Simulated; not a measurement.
System: Lu, space group P6_3/mmc (No. 194).

Structure:
```cif
data_structure
_symmetry_space_group_name_H-M 'P 1'
_symmetry_Int_Tables_number 1
_cell_length_a 3.5099
_cell_length_b 3.5099
_cell_length_c 5.5666
_cell_angle_alpha 90.000
_cell_angle_beta 90.000
_cell_angle_gamma 120.000
_cell_volume 59.39
loop_
_atom_site_label
_atom_site_type_symbol
_atom_site_fract_x
_atom_site_fract_y
_atom_site_fract_z
_atom_site_occupancy
Lu1 Lu 0.33333 0.66667 0.25000 1
Lu2 Lu 0.66667 0.33333 0.75000 1
```

Computed with an electronic-structure code: periodic Kohn-Sham DFT of a crystal at fixed atoms, scaled to the stated factor times the given cell; pressure positive in compression. Level: PBEsol.

method all-electron PAW; relativity scalar; k mesh 13×13×8; occupations Fermi–Dirac; smearing width 0.03 eV; nucleus Gaussian.

V(given) is 29.69 Å³/atom.

Predict the pressure and largest field gradient Vzz against V/V(given). The V/V(given) takes the values 0.94, 0.96, 0.98, 0.99, 1.00, 1.01, 1.02, 1.04, 1.06.

The pressure falls from −0.773 GPa at V/V(given) 0.94 to −5.369 GPa at 1.06. The largest field gradient Vzz falls from 6.103 1e21 V/m² at V/V(given) 0.94 to 3.786 1e21 V/m² at 1.06.

```tsv
V/V(given)	pressure (GPa)	largest field gradient Vzz (1e21 V/m²)
0.94	-0.773	6.103
0.96	-1.723	5.635
0.98	-2.589	5.164
0.99	-2.993	4.939
1.00	-3.379	4.725
1.01	-3.749	4.526
1.02	-4.102	4.348
1.04	-4.764	4.042
1.06	-5.369	3.786
```

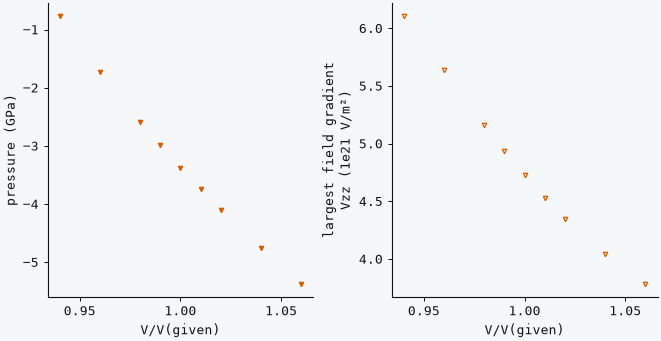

Note: field gradient without spin-orbit coupling on heavy atoms; no gap: field gradients move with the k mesh; no spin-orbit coupling on heavy atoms; the volumes run don't bracket the minimum of the energy, so any equilibrium value is extrapolated; shape and atomic fractions are frozen while scaling, which makes layered, chain and framework solids too stiff.

Run times: 9 timed runs behind this (inputs of 2 atoms) needed 33 to 55 s of wall time each (median 47 s), on one thread of Arm Neoverse N1 or Arm Neoverse V1. Launch command: `dft run input.yaml --threads 1 --pin off --max-ram 3072MiB --backend cpu --events-out ev --progress --plain --runs-dir out`. The hosts were shared, and the program was a development build.
